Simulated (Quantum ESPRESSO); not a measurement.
**Run report: TiO$_{2}$, relaxation of cell and atoms (part 1 of 2)**

- system: TiO$_{2}$ (6 atoms in the cell)
- method: Kohn-Sham DFT of a periodic cell, rPW86PBE with rVV10, PseudoDojo 0.4.1 SR PBE standard, no spin polarisation (Quantum ESPRESSO 7.5)

The structure derives from an entry of the Crystallography Open Database.

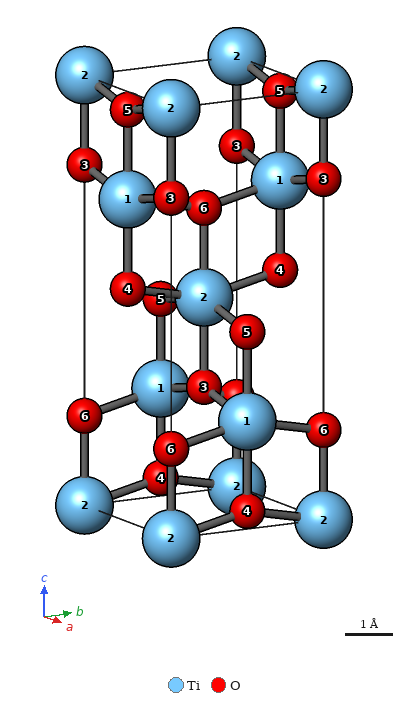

Figure 1. The input geometry (ball-and-stick view of the cell 2 times as large as that of the calculation, set on its symmetry axes, seen at an oblique angle; atoms are numbered from 1 in the order of the input). Near neighbours in the crystal (not all of them lie inside the picture): Ti has 6 O at 1.93 to 1.98 Å; O has 3 Ti at 1.93 to 1.98 Å.

**The input**
```
&CONTROL
  calculation = 'vc-relax'
  prefix = 'pwscf'
  outdir = './tmp'
  pseudo_dir = './pseudo'
  tprnfor = .true.
  tstress = .true.
  disk_io = 'low'
  nstep = 40
  forc_conv_thr = 0.0004
  etot_conv_thr = 1d-05
/
&SYSTEM
  ibrav = 0
  nat = 6
  ntyp = 2
  ecutwfc = 84
  nbnd = 33
  input_dft = 'rvv10'
  occupations = 'smearing'
  smearing = 'fd'
  degauss = 0.00367493
/
&ELECTRONS
  conv_thr = 1.2d-09
  electron_maxstep = 120
  mixing_beta = 0.5
/
&IONS
  ion_dynamics = 'bfgs'
/
&CELL
  cell_dynamics = 'bfgs'
  press = 0
  press_conv_thr = 0.3
/
ATOMIC_SPECIES
Ti    47.8670 Ti.upf
O     15.9990 O.upf
CELL_PARAMETERS angstrom
  -1.8921000000    1.8921000000    4.7573000000
   1.8921000000   -1.8921000000    4.7573000000
   1.8921000000    1.8921000000   -4.7573000000
ATOMIC_POSITIONS crystal
Ti     0.7500000000    0.2500000000    0.5000000000
Ti     0.0000000000    0.0000000000    0.0000000000
O      0.7919000000    0.7919000000    0.0000000000
O      0.5419000000    0.0419000000    0.5000000000
O      0.9581000000    0.4581000000    0.5000000000
O      0.2081000000    0.2081000000    0.0000000000
K_POINTS automatic
7 7 7 0 0 0
```

Run on 1 thread of Arm Neoverse V2, 24 GiB of memory available, shared host.

Launch command:
```bash
OMP_NUM_THREADS=1 pw.x -in pw.in > pw.out
```

**What the program printed**
```
This program is part of the open-source Quantum ESPRESSO suite
     for quantum simulation of materials; please cite
         "P. Giannozzi et al., J. Phys.:Condens. Matter 21 395502 (2009);
         "P. Giannozzi et al., J. Phys.:Condens. Matter 29 465901 (2017);
         "P. Giannozzi et al., J. Chem. Phys. 152 154105 (2020);
          URL
     in publications or presentations arising from this work. More details at

     IMPORTANT: XC functional enforced from input :
     Exchange-correlation= RVV10
                           (   1   4  13   4  26   0   0)
     Any further DFT definition will be discarded
     Please, verify this is what you really want

     Message from routine setup:
     using ibrav=0 with symmetry is DISCOURAGED, use correct ibrav instead

     G-vector sticks info
     --------------------
     sticks:   dense  smooth     PW     G-vecs:    dense   smooth      PW
     Sum        2433    2433    721                47829    47829    7681

     Using Slab Decomposition

     bravais-lattice index     =            0
     lattice parameter (alat)  =      10.3145  a.u.
     unit-cell volume          =     459.7326 (a.u.)^3
     number of atoms/cell      =            6
     number of atomic types    =            2
     number of electrons       =        48.00
     number of Kohn-Sham states=           33
     kinetic-energy cutoff     =      84.0000  Ry
     charge density cutoff     =     336.0000  Ry
     scf convergence threshold =      1.2E-09
     mixing beta               =       0.5000
     number of iterations used =            8  plain     mixing
     energy convergence thresh.=      1.0E-05
     force convergence thresh. =      4.0E-04
     press convergence thresh. =      3.0E-01
     Exchange-correlation= RVV10
                           (   1   4  13   4  26   0   0)
     nstep                     =           40

     celldm(1)=  10.314510  celldm(2)=   0.000000  celldm(3)=   0.000000
     celldm(4)=   0.000000  celldm(5)=   0.000000  celldm(6)=   0.000000

     crystal axes: (cart. coord. in units of alat)
               a(1) = (  -0.346653   0.346653   0.871587 )
               a(2) = (   0.346653  -0.346653   0.871587 )
               a(3) = (   0.346653   0.346653  -0.871587 )

     reciprocal axes: (cart. coord. in units 2 pi/alat)
               b(1) = (  0.000000  1.442367  0.573666 )
               b(2) = (  1.442367  0.000000  0.573666 )
               b(3) = (  1.442367  1.442367  0.000000 )

     PseudoPot. # 1 for Ti read from file:
     Ti.upf
     Pseudo is Norm-conserving + core correction, Zval = 12.0
     Generated using ONCVPSP code by D. R. Hamann
     Using radial grid of 1586 points,  6 beta functions with:
                l(1) =   0
                l(2) =   0
                l(3) =   1
                l(4) =   1
                l(5) =   2
                l(6) =   2

     PseudoPot. # 2 for O  read from file:
     O.upf
     Pseudo is Norm-conserving + core correction, Zval =  6.0
     Generated using ONCVPSP code by D. R. Hamann
     Using radial grid of  936 points,  5 beta functions with:
                l(1) =   0
                l(2) =   0
                l(3) =   1
                l(4) =   1
                l(5) =   2

     atomic species   valence    mass     pseudopotential
     Ti               12.00    47.86700     Ti( 1.00)
     O                 6.00    15.99900     O ( 1.00)

     16 Sym. Ops., with inversion, found ( 8 have fractional translation)

   Cartesian axes

     site n.     atom                  positions (alat units)
         1        Ti     tau(   1) = (   0.0000000   0.3466525   0.4357936  )
         2        Ti     tau(   2) = (   0.0000000   0.0000000   0.0000000  )
         3        O      tau(   3) = (   0.0000000   0.0000000   1.3804197  )
         4        O      tau(   4) = (  -0.0000000   0.3466525   0.0730390  )
         5        O      tau(   5) = (   0.0000000   0.3466525   0.7985481  )
         6        O      tau(   6) = (  -0.0000000  -0.0000000   0.3627546  )

     number of k points=    40  Fermi-Dirac smearing, width (Ry)=  0.0037
                       cart. coord. in units 2pi/alat
        k(    1) = (   0.0000000   0.0000000   0.0000000), wk =   0.0058309
        k(    2) = (   0.2060524   0.2060524   0.0000000), wk =   0.0233236
        k(    3) = (   0.4121047   0.4121047   0.0000000), wk =   0.0233236
        k(    4) = (   0.6181571   0.6181571   0.0000000), wk =   0.0233236
        k(    5) = (   0.2060524   0.0000000   0.0819523), wk =   0.0466472
        k(    6) = (   0.4121047   0.2060524   0.0819523), wk =   0.0932945
        k(    7) = (   0.6181571   0.4121047   0.0819523), wk =   0.0932945
        k(    8) = (   0.8242095   0.6181571   0.0819523), wk =   0.0466472
        k(    9) = (   0.4121047   0.0000000   0.1639046), wk =   0.0466472
        k(   10) = (   0.6181571   0.2060524   0.1639046), wk =   0.0932945
        k(   11) = (   0.8242095   0.4121047   0.1639046), wk =   0.0932945
        k(   12) = (   0.2060524  -0.2060524   0.1639046), wk =   0.0466472
        k(   13) = (   0.6181571   0.0000000   0.2458569), wk =   0.0466472
        k(   14) = (   0.8242095   0.2060524   0.2458569), wk =   0.0932945
        k(   15) = (   1.0302619   0.4121047   0.2458569), wk =   0.0466472
        k(   16) = (   0.2060524  -0.4121047   0.2458569), wk =   0.0932945
        k(   17) = (   0.4121047   0.4121047   0.1639046), wk =   0.0466472
        k(   18) = (   0.6181571   0.6181571   0.1639046), wk =   0.0466472
        k(   19) = (  -0.0000000  -0.0000000   0.1639046), wk =   0.0116618
        k(   20) = (   0.6181571   0.4121047   0.2458569), wk =   0.0932945
        k(   21) = (   0.8242095   0.6181571   0.2458569), wk =   0.0466472
        k(   22) = (   0.0000000  -0.2060524   0.2458569), wk =   0.0466472
        k(   23) = (  -0.0000000  -0.4121047   0.3278092), wk =   0.0466472
        k(   24) = (   0.2060524  -0.2060524   0.3278092), wk =   0.0466472
        k(   25) = (  -0.0000000   0.8242095  -0.1639046), wk =   0.0466472
        k(   26) = (  -1.2363142  -0.4121047  -0.1639046), wk =   0.0932945
        k(   27) = (  -0.0000000   0.6181571  -0.0819523), wk =   0.0466472
        k(   28) = (   0.2060524   0.8242095  -0.0819523), wk =   0.0932945
        k(   29) = (  -1.0302619  -0.4121047  -0.0819523), wk =   0.0466472
        k(   30) = (  -0.0000000   0.4121047  -0.0000000), wk =   0.0233236
        k(   31) = (   0.2060524   0.6181571  -0.0000000), wk =   0.0466472
        k(   32) = (   0.4121047   0.8242095  -0.0000000), wk =   0.0466472
        k(   33) = (   0.0000000   0.0000000   0.3278092), wk =   0.0116618
        k(   34) = (  -0.0000000  -0.2060524   0.4097615), wk =   0.0466472
        k(   35) = (  -0.0000000   1.0302619  -0.0819523), wk =   0.0466472
        k(   36) = (  -1.2363142  -0.2060524  -0.0819523), wk =   0.0466472
        k(   37) = (  -0.0000000   0.8242095   0.0000000), wk =   0.0233236
        k(   38) = (   0.2060524   1.0302619   0.0000000), wk =   0.0466472
        k(   39) = (  -0.0000000  -0.0000000   0.4917138), wk =   0.0116618
        k(   40) = (  -0.0000000   1.2363142  -0.0000000), wk =   0.0233236

     Dense  grid:    47829 G-vectors     FFT dimensions: (  64,  64,  64)

     Initial potential from superposition of free atoms

     starting charge      47.9968, renormalised to      48.0000

Carrying out rVV10 run using the following parameters:
Nqs =      20    Nr_points =    1024   r_max =   100.000
b_value =  6.30000    beta =  0.00901
     q_mesh =  0.00010000  0.00030000  0.00058939  0.00100810
               0.00161396  0.00249058  0.00375900  0.00559430
               0.00824984  0.01209221  0.01765183  0.02569619
               0.03733578  0.05417739  0.07854596  0.11380545
               0.16482331  0.23864234  0.34545298  0.50000000

Gradients computed in Reciprocal space

     Starting wfcs are   36 randomized atomic wfcs

     Self-consistent Calculation

     iteration #  1     ecut=    84.00 Ry     beta= 0.50
     Davidson diagonalization with overlap
     ethr =  1.00E-02,  avg # of iterations =  2.0

     total energy              =    -369.78054831 Ry
     estimated scf accuracy    <       2.88636876 Ry

     iteration #  2     ecut=    84.00 Ry     beta= 0.50
     Davidson diagonalization with overlap
     ethr =  6.01E-03,  avg # of iterations =  4.2

     total energy              =    -368.79863366 Ry
     estimated scf accuracy    <      10.94578464 Ry

     iteration #  3     ecut=    84.00 Ry     beta= 0.50
     Davidson diagonalization with overlap
     ethr =  6.01E-03,  avg # of iterations =  3.0

     total energy              =    -370.96881752 Ry
     estimated scf accuracy    <       0.39802144 Ry

     iteration #  4     ecut=    84.00 Ry     beta= 0.50
     Davidson diagonalization with overlap
     ethr =  8.29E-04,  avg # of iterations =  2.0

     total energy              =    -370.90961850 Ry
     estimated scf accuracy    <       0.18051623 Ry

     iteration #  5     ecut=    84.00 Ry     beta= 0.50
     Davidson diagonalization with overlap
     ethr =  3.76E-04,  avg # of iterations =  1.8

     total energy              =    -370.94565435 Ry
     estimated scf accuracy    <       0.00271478 Ry

     iteration #  6     ecut=    84.00 Ry     beta= 0.50
     Davidson diagonalization with overlap
     ethr =  5.66E-06,  avg # of iterations =  6.5

     total energy              =    -370.94484337 Ry
     estimated scf accuracy    <       0.00380179 Ry

     iteration #  7     ecut=    84.00 Ry     beta= 0.50
     Davidson diagonalization with overlap
     ethr =  5.66E-06,  avg # of iterations =  3.5

     total energy              =    -370.94623532 Ry
     estimated scf accuracy    <       0.00127080 Ry

     iteration #  8     ecut=    84.00 Ry     beta= 0.50
     Davidson diagonalization with overlap
     ethr =  2.65E-06,  avg # of iterations =  1.0

     total energy              =    -370.94588025 Ry
     estimated scf accuracy    <       0.00116375 Ry

     iteration #  9     ecut=    84.00 Ry     beta= 0.50
     Davidson diagonalization with overlap
     ethr =  2.42E-06,  avg # of iterations =  1.4

     total energy              =    -370.94600481 Ry
     estimated scf accuracy    <       0.00003204 Ry

     iteration # 10     ecut=    84.00 Ry     beta= 0.50
     Davidson diagonalization with overlap
     ethr =  6.68E-08,  avg # of iterations =  3.9

     total energy              =    -370.94600078 Ry
     estimated scf accuracy    <       0.00001767 Ry

[... 77 further cycles ...]
     iteration # 12     ecut=    84.00 Ry     beta= 0.50
     Davidson diagonalization with overlap
     ethr =  8.20E-08,  avg # of iterations =  5.1

     total energy              =    -370.94973718 Ry
     estimated scf accuracy    <       0.00003177 Ry

     iteration # 13     ecut=    84.00 Ry     beta= 0.50
     Davidson diagonalization with overlap
     ethr =  6.62E-08,  avg # of iterations =  1.0

     total energy              =    -370.94973733 Ry
     estimated scf accuracy    <       0.00000464 Ry

     iteration # 14     ecut=    84.00 Ry     beta= 0.50
     Davidson diagonalization with overlap
     ethr =  9.67E-09,  avg # of iterations =  4.8

     total energy              =    -370.94973873 Ry
     estimated scf accuracy    <       0.00000125 Ry

     iteration # 15     ecut=    84.00 Ry     beta= 0.50
     Davidson diagonalization with overlap
     ethr =  2.61E-09,  avg # of iterations =  1.1

     total energy              =    -370.94973877 Ry
     estimated scf accuracy    <       0.00000018 Ry

     iteration # 16     ecut=    84.00 Ry     beta= 0.50
     Davidson diagonalization with overlap
     ethr =  3.66E-10,  avg # of iterations =  4.3

     total energy              =    -370.94973879 Ry
     estimated scf accuracy    <       0.00000001 Ry

     iteration # 17     ecut=    84.00 Ry     beta= 0.50
     Davidson diagonalization with overlap
     ethr =  2.54E-11,  avg # of iterations =  2.5

     total energy              =    -370.94973880 Ry
     estimated scf accuracy    <          8.4E-09 Ry

     iteration # 18     ecut=    84.00 Ry     beta= 0.50
     Davidson diagonalization with overlap
     ethr =  1.75E-11,  avg # of iterations =  1.0

     total energy              =    -370.94973879 Ry
     estimated scf accuracy    <          3.3E-09 Ry

     iteration # 19     ecut=    84.00 Ry     beta= 0.50
     Davidson diagonalization with overlap
     ethr =  6.97E-12,  avg # of iterations =  3.5

     total energy              =    -370.94973880 Ry
     estimated scf accuracy    <          3.4E-10 Ry

     iteration # 20     ecut=    84.00 Ry     beta= 0.50
     Davidson diagonalization with overlap
     ethr =  7.13E-13,  avg # of iterations =  2.9

     total energy              =    -370.94973880 Ry
     estimated scf accuracy    <          2.0E-10 Ry

     iteration # 21     ecut=    84.00 Ry     beta= 0.50
     Davidson diagonalization with overlap
     ethr =  4.11E-13,  avg # of iterations =  2.3

     End of self-consistent calculation

          k = 0.0000 0.0000 0.0000 (  6235 PWs)   bands (ev):

   -49.6241 -49.5742 -26.0544 -25.8416 -25.8416 -25.7815 -25.7815 -25.7171
   -10.5868  -9.5953  -9.4990  -9.1450   3.0942   3.1789   3.1789   3.5000
     4.8934   4.8934   4.9230   6.0810   6.0810   6.1050   6.4580   6.4580
     8.9502   9.6240  10.7135  10.7135  10.7475  10.7475  11.7491  11.8922
    11.9985

          k = 0.2044 0.2044 0.0000 (  6187 PWs)   bands (ev):

   -49.6209 -49.5760 -26.0518 -25.8727 -25.8520 -25.7989 -25.7821 -25.7117
   -10.4050  -9.4893  -9.4256  -9.1004   2.8150   2.9751   3.0493   3.5393
     4.5339   4.9658   5.0833   5.6330   5.6722   5.7645   6.1955   6.6340
     9.6698   9.7069  10.1021  10.4650  10.4689  10.7314  12.1099  12.6287
    12.7197

          k = 0.4089 0.4089 0.0000 (  6171 PWs)   bands (ev):

   -49.6124 -49.5813 -26.0450 -25.9357 -25.8738 -25.8385 -25.7769 -25.7138
    -9.9488  -9.2754  -9.2443  -9.0086   2.3580   2.6500   2.8986   3.7964
     4.0066   4.1448   4.2862   4.6385   5.0446   6.1195   6.1793   6.7219
     9.7492   9.9403  10.2379  10.4748  10.7508  11.1496  12.4486  13.4303
    13.7203

          k = 0.6133 0.6133 0.0000 (  6133 PWs)   bands (ev):

   -49.6011 -49.5900 -26.0295 -25.9937 -25.8863 -25.8741 -25.7581 -25.7323
    -9.4575  -9.2037  -9.0562  -8.9687   2.3754   2.6311   2.7147   3.1399
     3.3702   3.3732   4.1821   4.4455   4.5643   5.3422   6.6929   6.9080
     9.9511  10.1615  10.3770  10.5775  11.4521  11.5551  12.8679  13.2970
    13.8465

          k = 0.2044 0.0000 0.0806 (  6196 PWs)   bands (ev):

   -49.6219 -49.5757 -26.0493 -25.8637 -25.8432 -25.7907 -25.7789 -25.7180
   -10.4850  -9.5444  -9.4685  -9.1280   2.8810   3.0918   3.1976   3.4927
     4.7813   4.8682   5.0475   5.6782   5.9736   6.1202   6.1860   6.4595
     9.3695   9.7011  10.2795  10.4623  10.6622  10.8635  11.8863  12.1892
    12.4507

          k = 0.4089 0.2044 0.0806 (  6184 PWs)   bands (ev):

   -49.6162 -49.5791 -26.0457 -25.9121 -25.8578 -25.8183 -25.7777 -25.7152
   -10.1828  -9.3861  -9.3287  -9.0562   2.4686   2.9419   3.0168   3.5755
     4.1210   4.5362   4.9378   5.1266   5.4436   5.7829   6.2254   6.5407
     9.7687   9.9691  10.2204  10.4170  10.4593  10.9593  12.2097  13.0577
    13.1248

          k = 0.6133 0.4089 0.0806 (  6159 PWs)   bands (ev):

   -49.6065 -49.5859 -26.0357 -25.9664 -25.8799 -25.8546 -25.7679 -25.7247
    -9.7219  -9.2237  -9.1277  -9.0132   2.3817   2.6322   2.8074   3.2368
     3.7533   3.9584   4.2632   4.4050   4.7905   5.8904   6.3742   6.7450
     9.8543  10.0455  10.3026  10.5206  11.1382  11.3446  12.6125  13.3215
    13.7077

          k = 0.8177 0.6133 0.0806 (  6153 PWs)   bands (ev):

   -49.5968 -49.5943 -26.0133 -26.0074 -25.8840 -25.8771 -25.7480 -25.7444
    -9.3527  -9.3000  -9.0257  -9.0107   2.4446   2.4478   2.9875   3.1048
     3.2938   3.3407   4.0615   4.3203   4.9494   5.1951   6.7665   6.8290
    10.0543  10.0890  10.4391  10.4932  11.4955  11.4957  12.9476  13.0760
    14.0304

          k = 0.4089 0.0000 0.1611 (  6179 PWs)   bands (ev):
```

Timing: the Quantum ESPRESSO run behind this (6 atoms in its input) needed 26 min on one thread of Arm Neoverse V2. The machine was shared with other jobs, which can slow a run.
